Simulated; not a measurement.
# NiO: electron bands by spin

NiO (space group Fm3̄m, No. 225), with a = 4.172 Å. Calculated with the PBE+U functional (a plane-wave cutoff of 294 eV and 12 × 12 × 12 k-points). The cell of 2 atoms carries a moment of 2.00 μB. Zero is the Fermi level, the same for both spins.

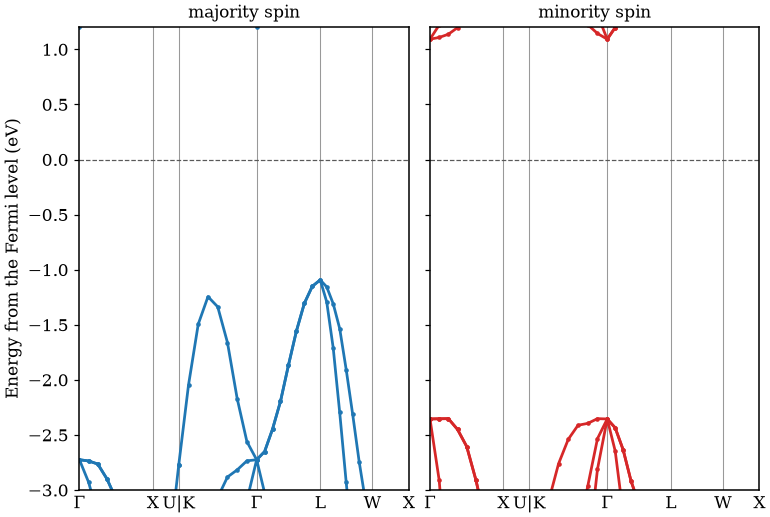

The majority spin has a gap of 2.30 eV at the Fermi level on these lines, from −1.09 to 1.21 eV. The minority spin has a gap of 3.44 eV at the Fermi level on these lines, from −2.35 to 1.09 eV. The bands are those of this one magnetic state; whether another order of the moments lies lower isn't tested here.

Measured cost of the runs behind these results (PBE+U, spin-polarised, NiO, 2 atoms, k-mesh 12×12×12, cutoff 294 eV), all on 4 threads of AMD EPYC 9R14 (Zen 4), shared host:

| run | dense mesh | wall time |
| --- | --- | --- |
| SCF | – | 2 s |
| SCF, dense-mesh levels and bands, from a saved state | 22×22×22 | 3.4 s |
